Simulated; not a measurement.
# C: 8 runs along one coordinate

System: C (C222₁, 4 atoms in the cell).
Method: DFT PBE, scalar-relativistic, plane waves, PAW, PAW set soft_1, no spin polarisation.

The 8 runs differ only in the geometry, by a shift of atoms along one path in a fixed cell. The shift s is measured from run 5: C3 moves along the Cartesian direction (0.00, 0.00, −1.00), and C1, C2 and C4 with it in fixed proportion. The structure derives from an entry of the Crystallography Open Database.

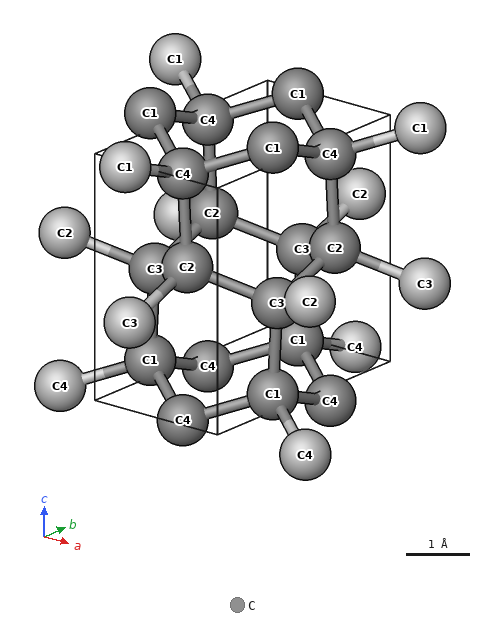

Figure 1. The structure of run 5 (ball-and-stick view of the cell 2 times as large as that of the calculation, set on its symmetry axes, seen at an oblique angle; neighbours outside the cell are drawn fainter; atoms are numbered from 1 in the order of the input).

### Input of run 5
```yaml
crystal:
  lattice:
    - [2.5116408682, 0.0, 0.0]
    - [-1.2558204341, 2.175144797, 0.0]
    - [0.0, 0.0, 4.1802948982]
  atoms:
    - { symbol: C, position: [0.3154167591, 0.6666666667, 0.0627314073] }
    - { symbol: C, position: [0.6845832409, 0.3333333333, 0.5627314073] }
    - { symbol: C, position: [0.3512499075, 0.6666666667, 0.4372685927] }
    - { symbol: C, position: [0.6487500925, 0.3333333333, 0.9372685927] }
basis:
  ecutwfc: 520.0
kpoints:
  mp_grid: { grid: [12, 12, 6] }
hamiltonian:
  xc: pbe
  pseudopotentials: { kind: paw, paw: { folder: soft_1 } }
scf:
  occupations: { method: gaussian, width: 0.05 }
output:
  forces: true
  stress: true
  eigenvalues: true
```

Command:
```bash
dft run input.yaml --threads 1 --pin off --max-ram 2048MiB --backend cpu --events-out ev --progress --plain --runs-dir out
```

Run 7 differs from it as follows:
```diff
-    - { symbol: C, position: [0.3154167591, 0.6666666667, 0.0627314073] }
-    - { symbol: C, position: [0.6845832409, 0.3333333333, 0.5627314073] }
-    - { symbol: C, position: [0.3512499075, 0.6666666667, 0.4372685927] }
-    - { symbol: C, position: [0.6487500925, 0.3333333333, 0.9372685927] }
+    - { symbol: C, position: [0.3154167591, 0.6666666667, 0.0699079345] }
+    - { symbol: C, position: [0.6845832409, 0.3333333333, 0.5699079345] }
+    - { symbol: C, position: [0.3512499075, 0.6666666667, 0.4300920655] }
+    - { symbol: C, position: [0.6487500925, 0.3333333333, 0.9300920655] }
```

### Results, with one run withheld

| run | shift s of C3 (Å) | free energy per atom, from the lowest run given (meV) | pressure (GPa) | gap on the mesh (eV) | force along the path (eV/Å) |
| --- | --- | --- | --- | --- | --- |
| 1 | −0.0600 | 107.69 | 5.75 | 1.93 | 13.139 |
| 2 | −0.0450 | 63.13 | 3.70 | 2.86 | 10.547 |
| 3 | −0.0300 | 29.18 | 1.99 | 3.44 | 7.485 |
| 4 | −0.0150 | 7.57 | 0.70 | 3.61 | 3.964 |
| 5 | 0.0000 | 0.00 | −0.10 | 3.34 | −0.002 |
| 6 | 0.0150 | 8.13 | −0.33 | 2.70 | −4.404 |
| 7 | 0.0300 | ? | ? | ? | ? |
| 8 | 0.0450 | 77.87 | 1.32 | 1.37 | −14.472 |

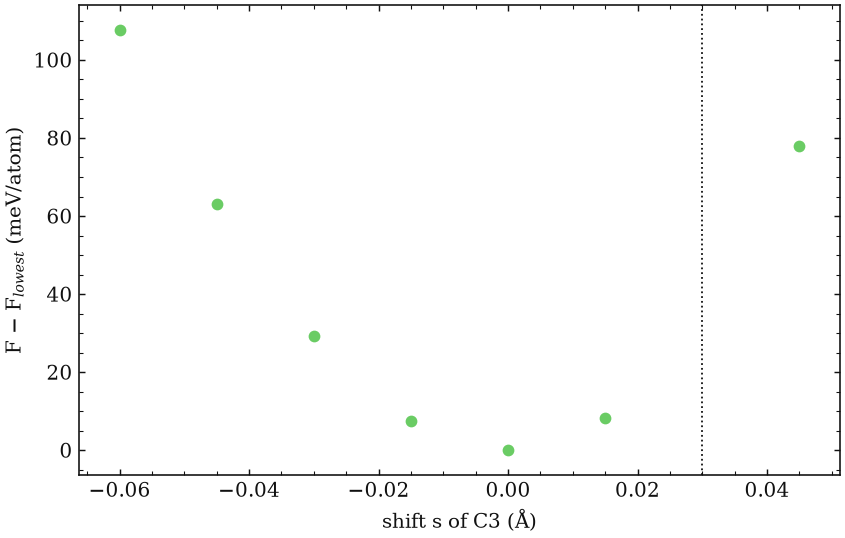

Figure 2. Free energy per atom of the runs given; the dotted line marks run 7.

What should run 7 give?

A cubic polynomial in the coordinate, fitted to the 7 runs given, misses them by at most 0.03 meV per atom. With x = s + 0.0129, it reads F = 5.6547 − 858.63 x + 31630 x² + 81912 x³ (meV per atom). At run 7 it gives 33.50 meV per atom, and the run itself gives 33.56. The slope of the fit gives a force −dF/ds of −9.230 eV/Å along the path (summed over the atoms that move), and the printed forces give −9.229 eV/Å. The fit has its minimum at s = 0.0000 Å. The gap on the mesh lies between 1.37 eV (run 8) and 3.61 eV (run 4); run 7 has 2.04 eV. These are gaps of this functional on this mesh, which can miss the band edges; they aren't the measured gap.

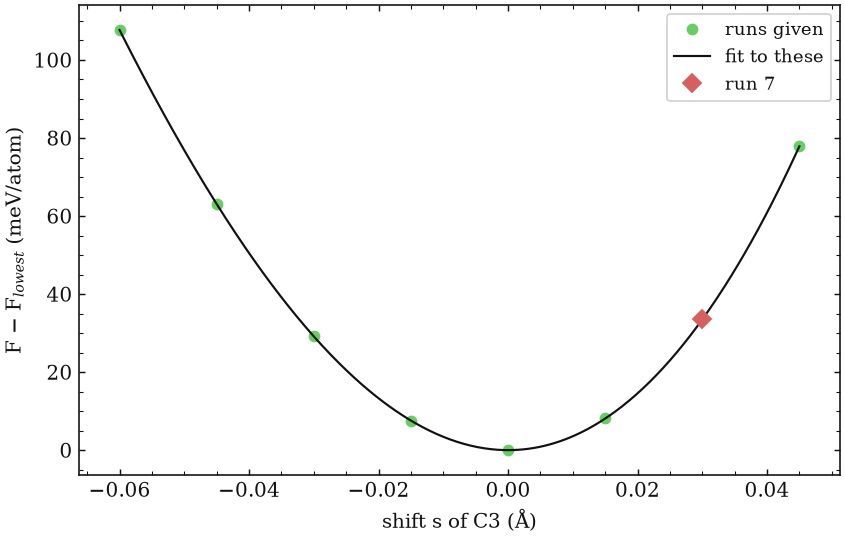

Figure 3. The fit and the withheld run.

### Output, shortened to warnings, some set-up lines, iterations and results (run 7)
```
Basis set: ecut = 520 eV, 627 PW (Γ), exchange–correlation on 40×40×64 points (8 copies of the dense FFT grid, shifted against one another)
Symmetry: 4 space group operations
k-points: 172 of 864 (time reversal used)
Initial density: superposition of atomic densities (chi_scale 0.1, normalization cell)
[...]
SCF iter   1: F=—  HF=-1004.040647 eV  |F-HF|=—  |Δ(HF+E_count)|=         —  Δρ=1.36e-1  dr2=3.03e0  ethr=3.10e-3  ⟨swp⟩=5.4  Hψ=10985  notcnv=0
SCF iter   2: F=—  HF=-1003.055293 eV  |F-HF|=—  |Δ(HF+E_count)|=   9.85e-1  Δρ=5.45e-2  dr2=4.23e-1  ethr=3.10e-3  ⟨swp⟩=2.1  Hψ=5378  notcnv=0
SCF iter   3: F=—  HF=-1002.953214 eV  |F-HF|=—  |Δ(HF+E_count)|=   1.02e-1  Δρ=5.93e-3  dr2=2.61e-3  ethr=2.64e-3  ⟨swp⟩=3.0  Hψ=4124  notcnv=0
SCF iter   4: F=—  HF=-1002.954119 eV  |F-HF|=—  |Δ(HF+E_count)|=   9.06e-4  Δρ=2.59e-4  dr2=6.43e-6  ethr=1.63e-5  ⟨swp⟩=2.1  Hψ=3181  notcnv=0
SCF iter   5: F=—  HF=-1002.954150 eV  |F-HF|=—  |Δ(HF+E_count)|=   3.05e-5  Δρ=3.36e-5  dr2=6.51e-8  ethr=6.25e-10  ⟨swp⟩=7.2  Hψ=11883  notcnv=0
SCF iter   6: F=-1002.954150 eV  HF=-1002.954150 eV  |F-HF|=6.62e-10  |Δ(HF+E_count)|=   1.45e-7  Δρ=3.48e-6  dr2=2.01e-9  ethr=4.07e-10  ⟨swp⟩=2.3  Hψ=7563  notcnv=0
SCF 1 converged in 6 iterations: F = -1002.954150 eV  dr2 = 2.01e-9
SCF converged after 6 iterations
Free energy (F): -1002.954150 eV
Harris-Foulkes:  -1002.954150 eV  (|F-HF|=6.62e-10)
Internal energy: -1002.954150 eV  (E = F + TS)
E sigma→0 (E₀):  -1002.954150 eV
Fermi energy:    15.051136 eV
--- Per-component energies (eV) ---
  E_band       = 68.868199
  E_kinetic    = 358.439647
  E_local      = -222.426224  (includes V_loc(G=0)·N_el)
  E_nonlocal   = 91.800356
  E_hartree    = 53.510929
  E_xc         = -190.560939
  E_vxc        = -235.331899  (∫ρ·V_xc dr)
  E_paw        = -399.757800  (= ΣΔE_a)
  E_vpaw       = -30.635294  (= ΣTr[D̂ρ^β])
  E_aug_tail   = 0.000008  (compensation charges beyond the density's cutoff)
  E_ewald      = -693.960128
  E_smearing   = -0.000000  (= −TS)
  E_closure    = 0.000000  (closes the sum)
  Σ components = -1002.954150   (vs F -1002.954150, Δ=0.00e0)
--- Forces (eV/Å), atoms counted from 1 ---
  atom   1  C      0.53662739     0.01109253    -2.30736600
  atom   2  C     -0.53662739    -0.01109253    -2.30736600
  atom   3  C     -0.53662739     0.01109253     2.30736600
  atom   4  C      0.53662739    -0.01109253     2.30736600
  max |Σ_I F_I| component: 1.11e-16 eV/Å
--- Stress (GPa, compression-positive) ---
       -1.095857       0.000000       0.000000
        0.000000      -0.421018       0.000000
        0.000000       0.000000       1.874266
  P = ⅓ Tr σ = 0.1191 GPa (1.191 kbar)
```

Run times: 8 timed runs behind this (PBE single point; inputs of 4 atoms) took 11 to 15 s of wall time each (median 12 s), on one thread of Arm Neoverse N1. The hosts were shared with other jobs. The program was a development build.
